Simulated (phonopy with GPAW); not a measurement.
# Atomic motion in the optical modes of ZrO₂

ZrO₂ (space group Fm3̄m, No. 225). The arrows show how the atoms move in two of the vibrations at the zone centre; half a period later all arrows turn round. Modes computed with PBE in GPAW and phonopy by finite displacements in a 1 × 1 × 1 supercell.

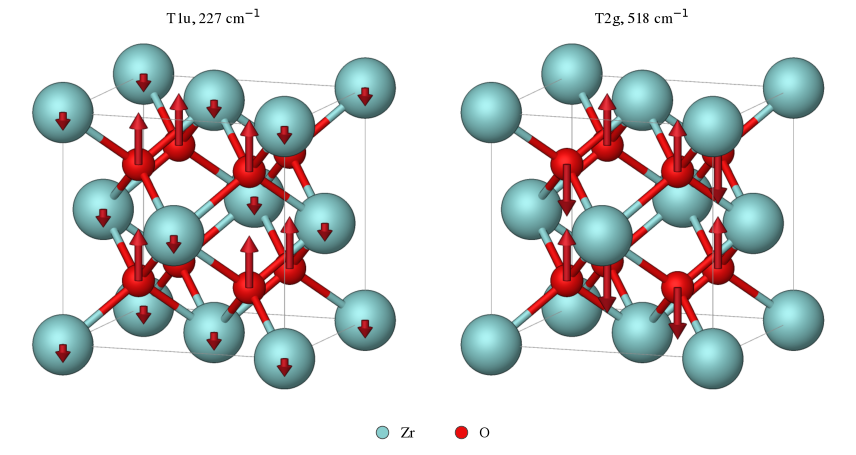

The T1u mode at 227 cm⁻¹ is threefold, so the motion can also point elsewhere; in it O has 74 % of the kinetic energy. The T2g mode at 518 cm⁻¹ is threefold, so the motion can also point elsewhere; in it only O atoms move.

Pure ZrO₂ takes this form only at high temperature.

Run time: 37 s on 2 MPI ranks of Intel Xeon Platinum 8375C at 2.90GHz (Ice Lake), shared host (GPAW, forces on displaced supercells, PBE, ZrO2, 3 atoms, k-mesh 8×8×8, supercell 1×1×1).
